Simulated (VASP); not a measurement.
# Atoms in Mn₃Sn

Mn₃Sn (space group P6₃/mmc, No. 194); a = 5.758 Å and c = 4.658 Å. The picture shows the structure after relaxing cell and atoms with r²SCAN in VASP.

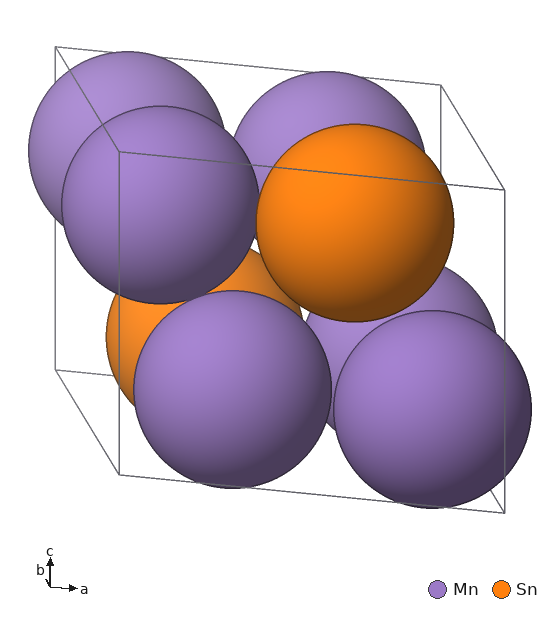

Balls are drawn so that nearest neighbours touch.

Each Mn has eight Mn and four Sn neighbours, 2.77–2.99 Å away, at the corners of a distorted anticuboctahedron. Each Sn has twelve Mn neighbours, 2.88–2.90 Å away, at the corners of an anticuboctahedron.

With 2 formula units in a cell of 133.7 Å³ the density is 7.04 g/cm³.

Run time: 17 min on 8 MPI ranks of AMD EPYC 9R45 (Zen 5), shared host (VASP, cell relaxation, r2SCAN, spin-polarised, Mn3Sn, 8 atoms, k-mesh 6×6×8, cutoff 450 eV).
